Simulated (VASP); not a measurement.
# The crystal structure of TlBiTe₂

TlBiTe₂, trigonal, space group R3̄m (No. 166), with a = 4.555 Å and c = 23.831 Å. Cell and atoms were relaxed with r²SCAN in VASP.

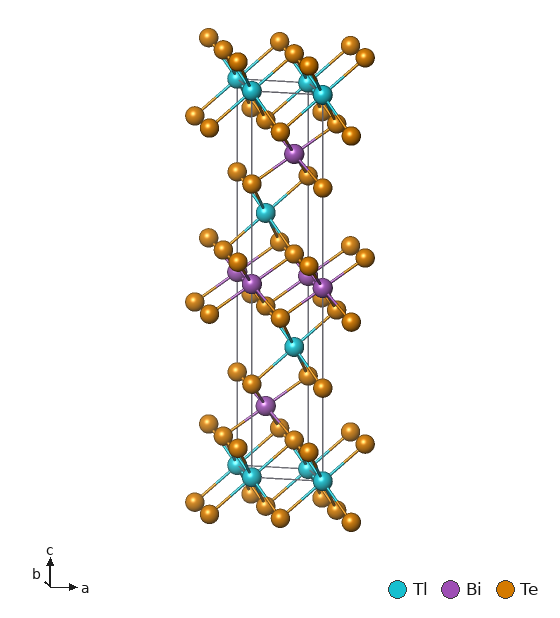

The frame is the conventional cell. Atoms beyond the cell are drawn where they complete the neighbours of those inside.

## Read from the plot

1. How many Te atoms surround each Tl, and how are they arranged?
2. How many Te atoms surround each Bi, and how are they arranged?

## Answers

1. Six Te, at the corners of a distorted octahedron, 3.43 Å away.
2. Six Te, at the corners of an octahedron, 3.17 Å away.

Cost of the run (VASP, cell relaxation, r2SCAN, TlBiTe2, 4 atoms, k-mesh 6×6×6, cutoff 450 eV): 7.3 min of wall time on 8 MPI ranks of Intel Xeon Platinum 8259CL at 2.50GHz (Skylake/Cascade Lake), shared host.
